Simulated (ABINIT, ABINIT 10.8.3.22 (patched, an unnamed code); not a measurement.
# NaCl (Fm-3m): G0W0 on several meshes in ABINIT

How does the mesh move the gap of NaCl (Fm-3m)?

Main program and level: ABINIT 10.8.3.22 (patched build); PBE and many-body steps on it, plane waves.

The database entry behind the starting cell differs from later determinations by our own check (an axis about 0.4 % short against later determinations), so it need not match the best structure at ambient conditions.

### 1. Set-up

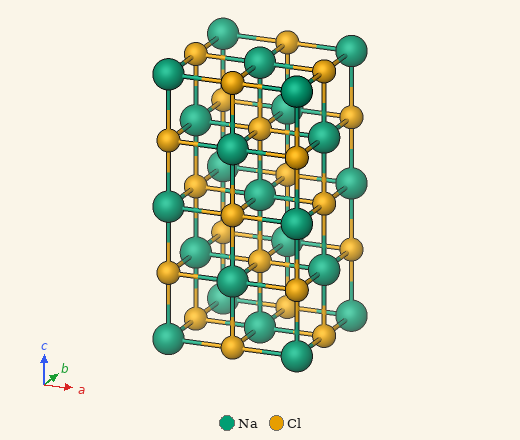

The cell as given, from a free direction (sodium teal, chlorine orange). 1×1×2 cells are drawn. This picture shows the conventional cell, with its axes. Some periodic images of atoms are drawn too.

Coordinates:

```cif
data_structure
_symmetry_space_group_name_H-M 'P 1'
_symmetry_Int_Tables_number 1
_cell_length_a 3.9739
_cell_length_b 3.9739
_cell_length_c 3.9739
_cell_angle_alpha 60.000
_cell_angle_beta 60.000
_cell_angle_gamma 60.000
_cell_volume 44.38
loop_
_atom_site_label
_atom_site_type_symbol
_atom_site_fract_x
_atom_site_fract_y
_atom_site_fract_z
_atom_site_occupancy
Na1 Na 0.00000 0.00000 0.00000 1
Cl2 Cl 0.50000 0.50000 0.50000 1
```

The cell and positions come from the Crystallography Open Database and are kept as given unless a step says otherwise.

### 2. Empty states on the mesh, 4×4×4 mesh, 88 bands

This step: ABINIT 10.8.3.22 (patched build); DFT, PBE, plane waves, norm-conserving pseudopotentials.

The sums over transitions need many empty states on a uniform mesh; this step solves for them.

run.abi

```
acell 3*1.0 Angstrom
rprim 
  0.000000000000 2.810000000000 2.810000000000
  2.810000000000 0.000000000000 2.810000000000
  2.810000000000 2.810000000000 0.000000000000
ntypat 2
znucl 11 17
natom 2
typat 1 2
xred 
  0.000000000000 0.000000000000 0.000000000000
  0.500000000000 0.500000000000 0.500000000000
pp_dirpath "pseudos"
pseudos "Na.upf, Cl.upf"
ecut 38
ngkpt 4 4 4
nshiftk 1
shiftk 0 0 0
kptopt 1
chksymbreak 0
iscf -2
irdden 1
istwfk *1
nband 88
nbdbuf 8
tolwfr 1e-09
nstep 60
prtvol 0
indata_prefix "in"
outdata_prefix "out"
tmpdata_prefix "tmp"
```

The run is started by

```bash
$ abinit run.abi > log
```

Numbers of over 12 decimals in the logs are rounded to 6 here.

What it wrote:

```text
.Version 10.8.3.22 of ABINIT. v10.8.2 released Aug 2026.

 Symmetries : space group Fm -3 m (#225); Bravais cF (face-center cubic)
[... echo of the input left out ...]
== DATASET  1 ==================================================================
-   mpi_nproc: 1, omp_nthreads: -1 (-1 if OMP is not activated)

--- !DatasetInfo
iteration_state: {dtset: 1, }
dimensions: {natom: 2, nkpt: 8, mband: 88, nsppol: 1, nspinor: 1, nspden: 1, mpw: 3383, }
cutoff_energies: {ecut:  38.0, pawecutdg:  -1.0, }
[...]
2.80427    2.88683    2.90839    2.90839    2.90839    2.91871    2.91871    2.91871
   3.02479    3.02479    3.02479    3.04581    3.10904    3.10905    3.18257    3.18592
 prteigrs : prtvol=0 or 1, do not print more k-points.

== END DATASET(S) ==============================================================
================================================================================

 -outvars: echo values of variables after computation  --------
            nband          88
             nkpt           8
          spgroup         225
 [... the other variables as echoed above ...]

 Calculation completed.
```

It took 52 s on 1 MPI rank of Arm Neoverse V1, shared host; peak memory 0.1 GiB.

This step gave:

* gap: 5.150 eV
* k of the valence top: 0, 0, 0
* k of the conduction bottom: 0, 0, 0
* least direct gap: 5.150 eV
* k points computed: 8
* lowest point of the top converged band, above the valence top: 76.1511 eV

On this mesh the gap is 5.150 eV.

The density comes from a self-consistent run that is not shown.

### 3. Screening, 4×4×4 mesh, 37 bands, screening to 114.3 eV

The RPA dielectric matrix is built and inverted for each q.

This step: RPA screening on PBE, plane waves, norm-conserving pseudopotentials.

run.abi: that of step 2 with these lines changed.

```diff
@@ -20,10 +20,11 @@
 chksymbreak 0
-iscf -2
-irdden 1
 istwfk *1
-nband 88
-nbdbuf 8
-tolwfr 1e-09
-nstep 60
-prtvol 0
+occopt 1
+irdwfk 1
+optdriver 3
+nband 37
+ecuteps 4.2
+inclvkb 2
+awtr 1
+symchi 1
 indata_prefix "in"
```

The run is started by

```bash
$ abinit run.abi > log
```

What it wrote:

```text
.Version 10.8.3.22 of ABINIT. v10.8.2 released Aug 2026.

 Symmetries : space group Fm -3 m (#225); Bravais cF (face-center cubic)
[... echo of the input left out ...]
== DATASET  1 ==================================================================
-   mpi_nproc: 1, omp_nthreads: -1 (-1 if OMP is not activated)

--- !DatasetInfo
iteration_state: {dtset: 1, }
dimensions: {natom: 2, nkpt: 8, mband: 37, nsppol: 1, nspinor: 1, nspden: 1, mpw: 3383, }
cutoff_energies: {ecut:  38.0, pawecutdg:  -1.0, }
electrons: {nelect:   1.60000000E+01, charge:   0.00000000E+00, occopt:   1.00000000E+00, tsmear:   1.00000000E-02, }

 SCREENING: Calculation of the susceptibility and dielectric matrices

 Based on a program developped by R.W. Godby, V. Olevano, G. Onida, and L. Reining.
 Incorporated in ABINIT by V. Olevano, G.-M. Rignanese, and M. Torrent.
.Using double precision arithmetic ; gwpc =  8

[... cell and pseudopotentials left out ...]
--------------------------------------------------------------------------------

 ==== K-mesh for the wavefunctions ====
 Number of points in the irreducible wedge :     8
[... list of points left out ...]
 Together with 48 symmetry operations and time-reversal symmetry
 yields    64 points in the full Brillouin Zone.

 ==== Q-mesh for the screening function ====
 Number of points in the irreducible wedge :     8
[... list of points left out ...]
 Together with 48 symmetry operations and time-reversal symmetry
 yields    64 points in the full Brillouin Zone.

 setmesh: FFT mesh size selected  =    27x   27x   27
          total number of points  =        19683

 vcoul_init : cutoff-mode = AUXILIARY_FUNCTION
 q-points for optical limit:   1
     1)      0.000010    0.000020    0.000030

- screening: taking advantage of time-reversal symmetry
- Maximum band index for partially occupied states nbvw = 8
- Remaining bands to be divided among processors   nbcw = 29
- Number of bands treated by each node ~29

 Number of electrons calculated from density =   16.0000; Expected =   16.0000
 average of density, n =  0.053429
 r_s =    1.6471
 omega_plasma =   22.2968 [eV]

 calculating chi0 at frequencies [eV] :
  1    0.000000E+00    0.000000E+00
  2    0.000000E+00    2.229681E+01

--------------------------------------------------------------------------------
  q-point number  1        q = ( 0.000000, 0.000000, 0.000000) [r.l.u.]
--------------------------------------------------------------------------------
[... chi0 elements left out ...]
 For q-point:  0.000010 0.000020 0.000030
  dielectric constant =   2.3604
  dielectric constant without local fields =   2.7744

  Average fulfillment of the sum rule on Im[epsilon] for q-point    1 :     35.73  [%]
[... wings left out ...]
  q-point number  2        q = ( 0.250000, 0.000000, 0.000000) [r.l.u.]
--------------------------------------------------------------------------------
[... chi0 elements left out ...]
  Average fulfillment of the sum rule on Im[epsilon] for q-point    2 :     49.23  [%]

 [... 6 further q-points ...]
```

Elapsed: 14 s, on 1 MPI rank; peak memory 0.19 GiB.

Numbers from this step:

| Quantity | Value |
| --- | --- |
| ε∞ with local fields, on this mesh, along the program's q direction | 2.360 |
| the same without local fields | 2.774 |
| plasma frequency | 22.30 eV |
| plane waves in the screening matrix | 113 |

Local fields lower ε∞ by 15 %. On a Γ-centred mesh this coarse the value itself is usually too large, while a short band sum pulls it down.

### 4. 4×4×4

The self-energy is evaluated for the states that the input lists, and the levels follow from it, in one-shot runs by the linearised quasiparticle equation.

This step: G0W0 on PBE, plane waves, norm-conserving pseudopotentials.

run.abi: that of step 3 with these lines changed.

```diff
@@ -23,8 +23,15 @@
 irdwfk 1
-optdriver 3
+optdriver 4
 nband 37
+gwcalctyp 0
+ecutsigx 38
+symsigma 1
+nkptgw 1
+kptgw 
+  0.0000000000 0.0000000000 0.0000000000
+bdgw 
+  6 12
 ecuteps 4.2
-inclvkb 2
-awtr 1
-symchi 1
+irdscr 1
+ppmodel 1
 indata_prefix "in"
```

The run is started by

```bash
$ abinit run.abi > log
```

What it wrote:

```text
.Version 10.8.3.22 of ABINIT. v10.8.2 released Aug 2026.

 Symmetries : space group Fm -3 m (#225); Bravais cF (face-center cubic)
[... echo of the input left out ...]
== DATASET  1 ==================================================================
-   mpi_nproc: 1, omp_nthreads: -1 (-1 if OMP is not activated)

--- !DatasetInfo
iteration_state: {dtset: 1, }
dimensions: {natom: 2, nkpt: 8, mband: 37, nsppol: 1, nspinor: 1, nspden: 1, mpw: 3383, }
cutoff_energies: {ecut:  38.0, pawecutdg:  -1.0, }
electrons: {nelect:   1.60000000E+01, charge:   0.00000000E+00, occopt:   1.00000000E+00, tsmear:   1.00000000E-02, }

 SIGMA: Calculation of the GW corrections

 Based on a program developped by R.W. Godby, V. Olevano, G. Onida, and L. Reining.
 Incorporated in ABINIT by V. Olevano, G.-M. Rignanese, and M. Torrent.
.Using double precision arithmetic ; gwpc =  8

[... cell and pseudopotentials left out ...]
--------------------------------------------------------------------------------

 ==== K-mesh for the wavefunctions ====
 Number of points in the irreducible wedge :     8
[... list of points left out ...]
 Together with 48 symmetry operations and time-reversal symmetry
 yields    64 points in the full Brillouin Zone.

 ==== Q-mesh for screening function ====
 Number of points in the irreducible wedge :     8
[... list of points left out ...]
 Together with 48 symmetry operations and time-reversal symmetry
 yields    64 points in the full Brillouin Zone.

 vcoul_init : cutoff-mode = AUXILIARY_FUNCTION
 q-points for optical limit:   1
     1)      0.000010    0.000020    0.000030
 setmesh: FFT mesh size selected  =    45x   45x   45
          total number of points  =        91125

 Number of electrons calculated from density =   16.0000; Expected =   16.0000
 average of density, n =  0.053429
 r_s =    1.6471
 omega_plasma =   22.2968 [eV]

 === KS Band Gaps ===
  >>>> For spin  1
   Minimum direct gap =   5.1497 [eV], located at k-point      :   0.0000  0.0000  0.0000
   Fundamental gap    =   5.1497 [eV], Top of valence bands at :   0.0000  0.0000  0.0000
                                       Bottom of conduction at :   0.0000  0.0000  0.0000
 SIGMA fundamental parameters:
 PLASMON POLE MODEL  1
 number of plane-waves for SigmaX                 3383
 number of plane-waves for SigmaC and W            113
 number of plane-waves for wavefunctions          3383
 number of bands                                    37
 number of independent spin polarizations            1
 number of spinorial components                      1
 number of k-points in IBZ                           8
 number of q-points in IBZ                           8
 number of symmetry operations                      48
 number of k-points in BZ                           64
 number of q-points in BZ                           64
 number of frequencies for dSigma/dE                 9
 frequency step for dSigma/dE [eV]                0.25
 number of omega for Sigma on real axis              0
 max omega for Sigma on real axis  [eV]           0.00
 zcut for avoiding poles [eV]                     0.10

 EPSILON^-1 parameters (SCR file):
 dimension of the eps^-1 matrix on file            113
 dimension of the eps^-1 matrix used               113
 number of plane-waves for wavefunctions          3383
 number of bands                                    37
 number of q-points in IBZ                           8
 number of frequencies                               2
 number of real frequencies                          1
 number of imag frequencies                          1

 matrix elements of self-energy operator (all in [eV])

 Perturbative Calculation

--- !SelfEnergy_ee
iteration_state: {dtset: 1, }
kpoint     : [   0.000,    0.000,    0.000, ]
spin       : 1
KS_gap     :    5.150
QP_gap     :    7.917
Delta_QP_KS:    2.767
data: !SigmaeeData |
     Band     E0 <VxcDFT>   SigX SigC(E0)      Z dSigC/dE  Sig(E)    E-E0       E
        6  -0.539 -14.493 -18.927   2.387   0.816  -0.226 -16.163  -1.669  -2.208
        7  -0.539 -14.493 -18.927   2.387   0.816  -0.226 -16.163  -1.669  -2.208
        8  -0.539 -14.493 -18.927   2.387   0.816  -0.226 -16.163  -1.669  -2.208
        9   4.611  -8.178  -4.163  -2.748   0.867  -0.154  -7.080   1.098   5.709
       10  10.523  -8.376  -3.599  -2.834   0.860  -0.163  -6.706   1.671  12.194
       11  10.523  -8.376  -3.599  -2.834   0.860  -0.163  -6.706   1.671  12.194
       12  10.523  -8.376  -3.599  -2.834   0.860  -0.163  -6.706   1.671  12.194

== END DATASET(S) ==============================================================
================================================================================

 -outvars: echo values of variables after computation  --------
           etotal      0.0000000000E+00
            nband          37
             nkpt           8
          spgroup         225
 [... the other variables as echoed above ...]

 Calculation completed.
```

It took 4.3 s on 1 MPI rank; peak memory 0.23 GiB.

Numbers from this step:

```yaml
g0w0_gap_on_the_points_computed: 7.917 eV
starting_gap_on_the_mesh: 5.150 eV
k_of_the_valence_top: 0, 0, 0
k_of_the_conduction_bottom: 0, 0, 0
z_at_the_valence_top: 0.816
z_at_the_conduction_bottom: 0.867
least_direct_g0w0_gap_on_the_computed_points: 7.917 eV
```

The gap on the mesh goes from 5.15 eV to 7.92 eV, a correction of +2.77 eV.

### 5. Empty states on the mesh, 2×2×2 mesh, 41 bands

This step: DFT, PBE, plane waves, norm-conserving pseudopotentials.

run.abi: that of step 4 with these lines changed.

```diff
@@ -15,3 +15,3 @@
 ecut 38
-ngkpt 4 4 4
+ngkpt 2 2 2
 nshiftk 1
@@ -20,18 +20,10 @@
 chksymbreak 0
+iscf -2
+irdden 1
 istwfk *1
-occopt 1
-irdwfk 1
-optdriver 4
-nband 37
-gwcalctyp 0
-ecutsigx 38
-symsigma 1
-nkptgw 1
-kptgw 
-  0.0000000000 0.0000000000 0.0000000000
-bdgw 
-  6 12
-ecuteps 4.2
-irdscr 1
-ppmodel 1
+nband 41
+nbdbuf 4
+tolwfr 1e-09
+nstep 60
+prtvol 0
 indata_prefix "in"
```

The run is started by

```bash
$ abinit run.abi > log
```

What it wrote:

```text
.Version 10.8.3.22 of ABINIT. v10.8.2 released Aug 2026.

 Symmetries : space group Fm -3 m (#225); Bravais cF (face-center cubic)
[... echo of the input left out ...]
== DATASET  1 ==================================================================
-   mpi_nproc: 1, omp_nthreads: -1 (-1 if OMP is not activated)

--- !DatasetInfo
iteration_state: {dtset: 1, }
dimensions: {natom: 2, nkpt: 3, mband: 41, nsppol: 1, nspinor: 1, nspden: 1, mpw: 3383, }
cutoff_energies: {ecut:  38.0, pawecutdg:  -1.0, }
[...]
0.99486    1.06047    1.06047    1.24826    1.24826    1.24826    1.32802    1.32802
   1.36139    1.45455    1.45455    1.45455    1.63934    1.63934    1.63934    1.71799
   1.71800
 prteigrs : prtvol=0 or 1, do not print more k-points.

== END DATASET(S) ==============================================================
================================================================================

 -outvars: echo values of variables after computation  --------
            nband          41
             nkpt           3
          spgroup         225
 [... the other variables as echoed above ...]

 Calculation completed.
```

Wall time 8.2 s (1 MPI rank); peak memory 0.07 GiB.

Numbers from this step:

```
gap                                                           : 5.150 eV
k of the valence top                                          : 0, 0, 0
k of the conduction bottom                                    : 0, 0, 0
least direct gap                                              : 5.150 eV
k points computed                                             : 3
lowest point of the top converged band, above the valence top : 39.41 eV
```

On this mesh the gap is 5.150 eV.

(Continued in part 2 of 2.)

[Paths, hosts, dates, memory and timing lines, banners, echoed tables and standing remarks are left out of the program output.]

[Logs are printed without paths, hosts, clocks, repeated set-up lines and the standing remarks that a program may print on its own settings, such as how far it seeks lower states.]

[Runs of the session that timed out or met a known fault of the program may be left out.]

[Hosts, paths, dates, database ids (printed as entryN), source tags and the programs' standing remarks are cut or masked in the printed files.]

[G0W0 gaps are taken among the corrected bands and points alone; a level outside them can change the order at an edge.]

[Where the unnamed code stands beside ABINIT at settings called matched, ABINIT's density can come from a denser mesh and the files from another edition; pairs whose starting gaps differed by over 0.03 eV were left out, so agreement reads better than it is.]
